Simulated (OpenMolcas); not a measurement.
Multiconfigurational calculation, with input and output: Ce³⁺

Ce³⁺, among 2 point charges of −0.5 e at 3.16 Å, linear (D∞h), whose field is part of the energies. Computed at this level: state-averaged SS-CASPT2, IPEA shift 0.25, imaginary shift 0.1 hartree, closed shells 5s 5p correlated, active space 1 electron in the shell 4f, basis ANO-RCC-VTZP, DKH2 scalar Hamiltonian, spin-orbit coupling by RASSI with atomic mean-field integrals (OpenMolcas).

## The input
```
&GATEWAY
Coord
1

Ce 0.0 0.0 0.0
Basis=ANO-RCC-VTZP
Group=XYZ
NoMove
AngMom=0.0 0.0 0.0
AMFI
XField
1 Angstrom 0
0.000000 0.000000 3.160000 -0.500000
&SEWARD
&RASSCF
FileOrb=start.orb
Symmetry=2
Spin=2
nActEl=1 0 0
Inactive=15 12
Ras2=0 7
CIRoot=7 7 1
SDav=7
CIMx=300
Iter=120 100
PrWF=0.3
OrbListing=Nothing
MaxOrb=0
>>> COPY $Project.JobIph JOB001
&RASSI
NrOfJobIphs=1 7
1 2 3 4 5 6 7
IphNames
JOB001
EJob
SpinOrbit
DIPRint=1.0
SOCoupling=1000.0
Subsets=2
Property=9
'ANGMOM' 1 'ANGMOM' 2 'ANGMOM' 3 'MLTPL  1' 1 'MLTPL  1' 2 'MLTPL  1' 3
'AMFI' 1 'AMFI' 2 'AMFI' 3
SOProperty=3
'ANGMOM' 1 'ANGMOM' 2 'ANGMOM' 3
>>> COPY JOB001 $Project.JobIph
&CASPT2
Multistate=7 1 2 3 4 5 6 7
NoMult
Frozen=14 9
IPEA=0.25
Imaginary=0.1
MaxIter=60
WThr=0.0 0.3 0.05
PrWF=0.5
NoMix
```

The file start.orb holds starting orbitals from an earlier step. A driver script formed the levels outside the program, from RASSI's spin-orbit matrix and the CASPT2 energies (for multi-state variants, the effective Hamiltonian), averaged over the components of each term or state. The log and the time are those of the CASPT2 step.

Launched with:
```bash
OMP_NUM_THREADS=1 MOLCAS_MEM=2252 MOLCAS_PROJECT=a pymolcas a.inp > a.log  # once for each step of the input, in one work folder
```

## Output (extracts)
```
--- CASPT2 ---
Orbital specifications:
      -----------------------

      Symmetry species                           1   2
                                                ag  au
      Frozen orbitals                           14   9
      Inactive orbitals                          1   3
      Active orbitals                            0   7
      Secondary orbitals                        36  34
      Deleted orbitals                           0   0
      Number of basis functions                 51  53
Type of calculation                        SS-CASPT2
      Fock operator                              state-specific
      IPEA shift                                 0.25
      Real shift                                 0.00
      Imaginary shift                            0.10
      The input orbitals will be transformed to quasi-canonical
Reference energy:       -8852.5531987610
      E2 (Non-variational):      -0.2114151555
      Shift correction:          -0.0001728023
      E2 (Variational):          -0.2115879578
      Total energy:           -8852.7647867188
      Residual norm:              0.0000006099
      Reference weight:           0.94652
      Contributions to the CASPT2 correlation energy
      Active & Virtual Only:          0.0000000001
      One Inactive Excited:          -0.0341039581
      Two Inactive Excited:          -0.1773111975
Reference energy:       -8852.5531987610
      E2 (Non-variational):      -0.2114151555
      Shift correction:          -0.0001728023
      E2 (Variational):          -0.2115879578
      Total energy:           -8852.7647867188
      Residual norm:              0.0000006099
      Reference weight:           0.94652
      Contributions to the CASPT2 correlation energy
      Active & Virtual Only:          0.0000000001
      One Inactive Excited:          -0.0341039581
      Two Inactive Excited:          -0.1773111975
::    CASPT2 Root  1     Total energy:  -8852.76478672
::    CASPT2 Root  2     Total energy:  -8852.76478672
::    CASPT2 Root  3     Total energy:  -8852.76353973
::    CASPT2 Root  4     Total energy:  -8852.76354160
::    CASPT2 Root  5     Total energy:  -8852.76297362
::    CASPT2 Root  6     Total energy:  -8852.76297370
::    CASPT2 Root  7     Total energy:  -8852.76221874
```

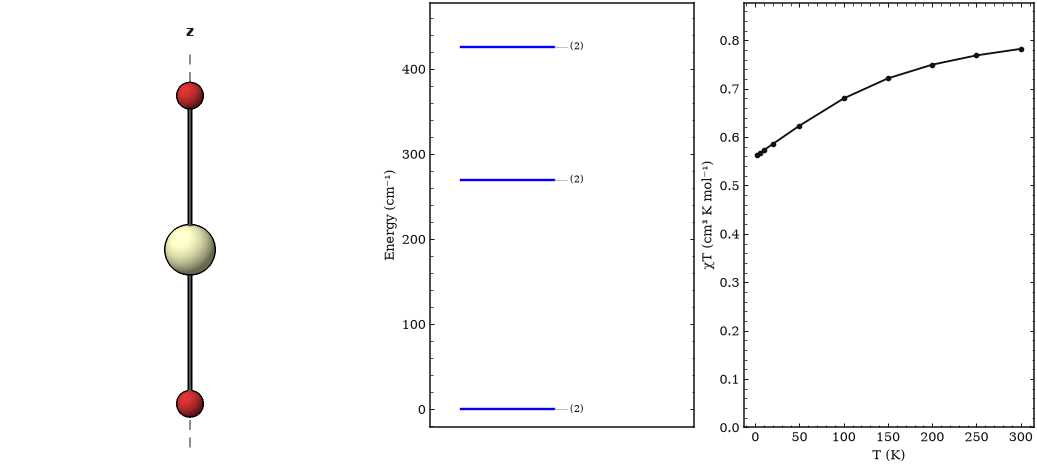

Fig. 1: Ce³⁺ (4f) among 2 point charges of −0.5 e at 3.16 Å, arranged as: linear (D∞h), with its levels and susceptibility. Labels give the representation in O, Td, D4 or D3 as the site allows (double group for half-integer spin) where it could be assigned and, in brackets, the degeneracy; spin-free states, where drawn, share the zero of the spin-orbit levels. Powder susceptibility by Van Vleck's formula. The ground level is a Kramers doublet, 100 % from states of spin multiplicity 2, effective J = 2.50, with |mJ| = 5/2 the largest share (100 %). Its principal g values are 0.00, 0.00 and 4.23, easy-axis. The next level lies at 270 cm⁻¹. The lowest J multiplet spreads over 426 cm⁻¹. χT is 0.563 cm³ K mol⁻¹ at 2 K and 0.782 at 300 K, an effective moment of 2.50 μB.

## Summary

| quantity | value |
| --- | --- |
| outcome | converged |
| energy of the lowest spin-free term | −8852.76479 hartree |
| energy of the lowest spin-orbit level | −8852.77090 hartree |
| CASPT2 correlation energy | −0.2116 hartree |
| largest spread among components of a term | 0.4 cm⁻¹ |
| lowest reference weight | 0.946 |
| hardware | 1 CPU thread, shared host |
| wall time | 3.1 s |

## Remarks

To bear in mind: point charges have no covalency.
